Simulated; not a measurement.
## Geometry relaxation of CHClSi

CHClSi, computed with RKS PBE-D4/def2-SVP.

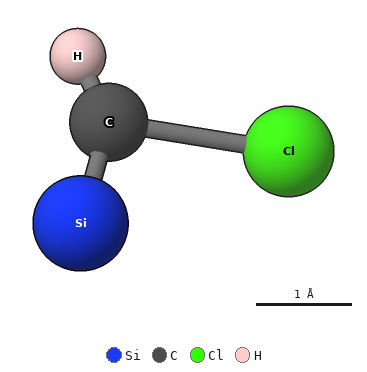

**Figure 1.** The structure as given in the input (ball-and-stick view, seen at a tilt). Bond lengths as drawn: C–Cl 1.94 Å, C–H 0.80 Å and C–Si 1.22 Å.

## Input file
```yaml
crystal:
  periodic: [false, false, false]
  atoms:
    - {symbol: Si, position_ang: [0.189560, 1.165507, 0.234215]}
    - {symbol: C, position_ang: [-0.227262, 0.125100, -0.249785]}
    - {symbol: Cl, position_ang: [0.765953, -1.149396, 0.826980]}
    - {symbol: H, position_ang: [-0.728252, -0.141211, -0.811410]}
basis:
  gaussian: {orbitals: def2-SVP}
hamiltonian: {xc: pbe, dispersion: d4}
relax: {f_tol: 0.03, max_steps: 250}
```

Launch command:
```bash
dft run in.yaml --threads 2 --pin off --events-out ev --progress --plain --max-ram 4352MiB
```

## Log
```
Functional definition: PBE
  name "PBE"
  cite "Perdew, Burke & Ernzerhof, Phys. Rev. Lett. 77, 3865 (1996) doi:10.1103/PhysRevLett.77.3865"
  parent pbe
  parameter kappa = 0.804
  parameter beta = 0.06672455060314922
  exchange = pbe_x(kappa = kappa, mu = beta*pi^2/3)
  correlation = pbe_c(beta = beta)
607 factors; their error is unknown
mean field evaluation 1: about -21398.2143 eV, gradient 9.2e1 eV
mean field evaluation 2: about -21313.6773 eV, gradient 1.5e2 eV
mean field evaluation 4: about -21412.5253 eV, gradient 4.7e1 eV
mean field evaluation 8: about -21419.9901 eV, gradient 3.5e-1 eV
mean field evaluation 16: about -21419.9352 eV, gradient 1.5e-4 eV
mean field -21419.93524452 eV, -787.1681012825 hartree, gradient 2.2e-5 eV, S^2 0.000000; 0 other end points of the search recorded, 0 dependent functions left out
the calculation of the forces begins
reference -21419.93527002 eV, -787.1681022197 hartree; 19, 19 occupied and 36, 36 virtual orbitals, 607 factors
relax step   1: F+E_penalty+E_count = -21420.03423308 eV  Δ(F+E_penalty+E_count) = +0.000e0 eV  max|allowed force component| = 4.984e1 eV/Å  Δτ_max = 0.0000 Å  (27 SCF iters, accepted)
these checks for a lower state are left out or cut short: starts, cluster_reference, orbital_swaps, neighbouring_geometries, increment
607 factors; their error is unknown
mean field -21430.45132555 eV, -787.5545601324 hartree, gradient 1.6e-5 eV, S^2 0.000000; 0 other end points of the search recorded, 0 dependent functions left out
the calculation of the forces begins
reference -21430.45135158 eV, -787.5545610888 hartree; 19, 19 occupied and 36, 36 virtual orbitals, 607 factors
relax step   2: F+E_penalty+E_count = -21430.55079064 eV  Δ(F+E_penalty+E_count) = -1.052e1 eV  max|allowed force component| = 1.671e1 eV/Å  Δτ_max = 0.1962 Å  (34 SCF iters, accepted)
these checks for a lower state are left out or cut short: starts, cluster_reference, orbital_swaps, neighbouring_geometries, increment
607 factors; their error is unknown
mean field evaluation 32: about -21432.5778 eV, gradient 2.7e-4 eV
mean field -21432.57778680 eV, -787.6327061419 hartree, gradient 1.6e-5 eV, S^2 0.000000; 0 other end points of the search recorded, 0 dependent functions left out
the calculation of the forces begins
reference -21432.57781263 eV, -787.6327070912 hartree; 19, 19 occupied and 36, 36 virtual orbitals, 607 factors
relax step   3: F+E_penalty+E_count = -21432.67737742 eV  Δ(F+E_penalty+E_count) = -2.127e0 eV  max|allowed force component| = 5.817e0 eV/Å  Δτ_max = 0.1257 Å  (33 SCF iters, accepted)
these checks for a lower state are left out or cut short: starts, cluster_reference, orbital_swaps, neighbouring_geometries, increment
607 factors; their error is unknown
mean field -21432.99765821 eV, -787.6481361315 hartree, gradient 5.4e-6 eV, S^2 0.000000; 0 other end points of the search recorded, 0 dependent functions left out
the calculation of the forces begins
reference -21432.99768410 eV, -787.6481370831 hartree; 19, 19 occupied and 36, 36 virtual orbitals, 607 factors
relax step   4: F+E_penalty+E_count = -21433.09777334 eV  Δ(F+E_penalty+E_count) = -4.204e-1 eV  max|allowed force component| = 2.718e0 eV/Å  Δτ_max = 0.1226 Å  (28 SCF iters, accepted)
these checks for a lower state are left out or cut short: starts, cluster_reference, orbital_swaps, neighbouring_geometries, increment
607 factors; their error is unknown
mean field -21433.10680816 eV, -787.6521473183 hartree, gradient 8.1e-6 eV, S^2 0.000000; 0 other end points of the search recorded, 0 dependent functions left out
the calculation of the forces begins
reference -21433.10683402 eV, -787.6521482688 hartree; 19, 19 occupied and 36, 36 virtual orbitals, 607 factors
relax step   5: F+E_penalty+E_count = -21433.20684932 eV  Δ(F+E_penalty+E_count) = -1.091e-1 eV  max|allowed force component| = 8.181e-1 eV/Å  Δτ_max = 0.0352 Å  (28 SCF iters, accepted)
these checks for a lower state are left out or cut short: starts, cluster_reference, orbital_swaps, neighbouring_geometries, increment
607 factors; their error is unknown
mean field -21433.11823180 eV, -787.6525671291 hartree, gradient 1.9e-5 eV, S^2 0.000000; 0 other end points of the search recorded, 0 dependent functions left out
the calculation of the forces begins
reference -21433.11825765 eV, -787.6525680793 hartree; 19, 19 occupied and 36, 36 virtual orbitals, 607 factors
relax step   6: F+E_penalty+E_count = -21433.21815075 eV  Δ(F+E_penalty+E_count) = -1.130e-2 eV  max|allowed force component| = 3.071e-2 eV/Å  Δτ_max = 0.0153 Å  (29 SCF iters, accepted)
these checks for a lower state are left out or cut short: starts, cluster_reference, orbital_swaps, neighbouring_geometries, increment
607 factors; their error is unknown
mean field -21433.11881186 eV, -787.6525884462 hartree, gradient 1.9e-5 eV, S^2 0.000000; 0 other end points of the search recorded, 0 dependent functions left out
the calculation of the forces begins
reference -21433.11883773 eV, -787.6525893968 hartree; 19, 19 occupied and 36, 36 virtual orbitals, 607 factors
relax step   7: F+E_penalty+E_count = -21433.21858845 eV  Δ(F+E_penalty+E_count) = -4.377e-4 eV  max|allowed force component| = 2.737e-2 eV/Å  Δτ_max = 0.0087 Å  (27 SCF iters, accepted)
607 factors; their error is unknown
mean field evaluation 64: about -21433.1188 eV, gradient 1.9e-5 eV
```

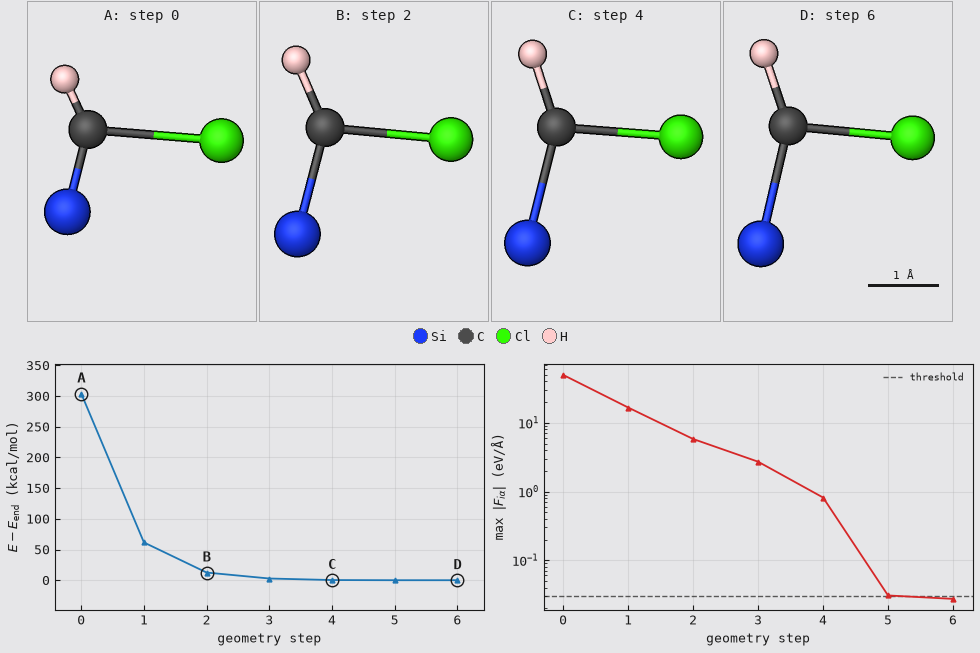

**Figure 2.** Frames of the relaxation (ball-and-stick view, seen at a tilt) above the curves, on which the letters mark them (the first geometry is step 0 here and step 1 in the log).

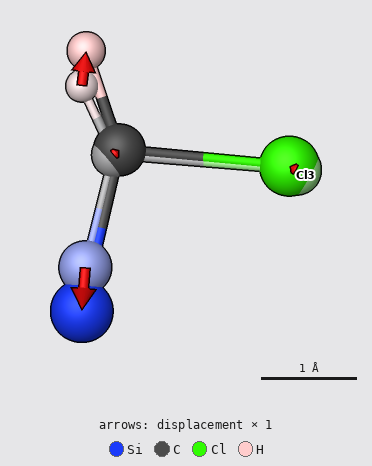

**Figure 3.** Start (faint) and end (solid) with the displacements as red arrows, at true length (ball-and-stick view, seen at a tilt). The two geometries are laid on each other by the best rigid fit. Si1 moves most after the best rigid fit: 0.46 Å. By element the largest moves are Si 0.46 Å, H 0.37 Å, Cl 0.08 Å, C 0.08 Å. Distances before and after: Si1–C2 1.221 → 1.743 Å, C2–H4 0.798 → 1.100 Å, C2–Cl3 1.942 → 1.810 Å. Among the angles that change: Si1–C2–H4 141.0° → 148.2°, Cl3–C2–H4 119.5° → 114.0°. The energy falls by 304.0 kcal/mol in 6 geometry steps. Largest force component: 50 eV/Å at the start, 0.027 eV/Å at the end. (Atoms are counted from 1 in the order of the input.)

```
mean field -21433.11881186 eV, -787.6525884462 hartree, gradient 1.9e-5 eV, S^2 0.000000; 1 other end points of the search recorded, 0 dependent functions left out
the calculation of the forces begins
reference -21433.11883773 eV, -787.6525893968 hartree; 19, 19 occupied and 36, 36 virtual orbitals, 607 factors
Total energy: -21433.21861432 eV, -787.6562561188 hartree
Atom 0 at     0.390609     1.513905     0.464492 Å, force     0.001612    -0.018714     0.001503 eV/Å
Atom 1 at    -0.222392     0.044585    -0.245916 Å, force    -0.009942     0.027372    -0.010788 eV/Å
Atom 2 at     0.712752    -1.126929     0.768256 Å, force     0.012542    -0.002854     0.013916 eV/Å
Atom 3 at    -0.880970    -0.431561    -0.986833 Å, force    -0.004211    -0.005803    -0.004631 eV/Å
Dipole moment:    -0.109754     0.096289    -0.119915 e Å
```

## Trajectory as extended XYZ (Å, eV, eV/Å), 7 frames, from step=1 to step=7
```
4
Properties=species:S:1:pos:R:3:forces:R:3 step=1 energy=-21420.03423
Si    0.1896    1.1655    0.2342   20.5117  49.8439  23.7898
C    -0.2273    0.1251   -0.2498   -3.9798 -40.7379  -5.2503
Cl    0.7660   -1.1494    0.8270   -0.7304   0.7639  -0.7954
H    -0.7283   -0.1412   -0.8114  -15.8015  -9.8699 -17.7441
4
Properties=species:S:1:pos:R:3:forces:R:3 step=2 energy=-21430.55079
Si    0.2787    1.3075    0.3361    6.9353  16.7149   8.0408
C    -0.2074    0.0832   -0.2285   -3.7872 -14.9843  -4.5103
Cl    0.7637   -1.1382    0.8247   -0.5143   0.4954  -0.5610
H    -0.8350   -0.2524   -0.9322   -2.6338  -2.2260  -2.9695
4
Properties=species:S:1:pos:R:3:forces:R:3 step=3 energy=-21432.67738
Si    0.3280    1.4083    0.3929    2.4308   5.8173   2.8170
C    -0.2052    0.0513   -0.2267   -1.3400  -4.9254  -1.5880
Cl    0.7402   -1.1332    0.7987   -0.2125   0.1205  -0.2334
H    -0.8630   -0.3264   -0.9648   -0.8782  -1.0124  -0.9956
4
Properties=species:S:1:pos:R:3:forces:R:3 step=4 energy=-21433.09777
Si    0.3720    1.5097    0.4437    0.8512   2.0740   0.9873
C    -0.1984    0.0832   -0.2186   -1.6160  -2.7185  -1.8497
Cl    0.6867   -1.1440    0.7391    0.3292  -0.1152   0.3632
H    -0.8603   -0.4489   -0.9643    0.4356   0.7596   0.4992
4
Properties=species:S:1:pos:R:3:forces:R:3 step=5 energy=-21433.20685
Si    0.3785    1.5171    0.4511    0.2762   0.6024   0.3187
C    -0.2119    0.0548   -0.2343   -0.4235  -0.8181  -0.4862
Cl    0.7065   -1.1429    0.7611    0.0439   0.0558   0.0498
H    -0.8730   -0.4290   -0.9779    0.1034   0.1599   0.1177
4
Properties=species:S:1:pos:R:3:forces:R:3 step=6 energy=-21433.21815
Si    0.3869    1.5200    0.4595    0.0131  -0.0082   0.0198
C    -0.2208    0.0441   -0.2408    0.0027  -0.0179  -0.0152
Cl    0.7115   -1.1351    0.7662    0.0002   0.0307   0.0039
H    -0.8777   -0.4290   -0.9849   -0.0159  -0.0046  -0.0084
4
Properties=species:S:1:pos:R:3:forces:R:3 step=7 energy=-21433.21859
Si    0.3906    1.5139    0.4645    0.0016  -0.0187   0.0015
C    -0.2224    0.0446   -0.2459   -0.0099   0.0274  -0.0108
Cl    0.7128   -1.1269    0.7683    0.0125  -0.0029   0.0139
H    -0.8810   -0.4316   -0.9868   -0.0042  -0.0058  -0.0046
```

## Summary

| quantity | value |
| --- | --- |
| outcome | converged |
| total energy | −21433.2186 eV |
| mean-field energy | −21433.1188 eV |
| dispersion energy | −0.0998 eV |
| SCF solution under orbital rotations | stable |
| largest force (length of the vector) at the end | 0.031 eV/Å |
| dipole moment | 0.91 D |
| hardware | 2 threads of Arm Neoverse V1, 23 GiB of memory available, shared host |
| wall time | 6 s (CPU time 11 s) |
| peak memory | 0.12 GiB |
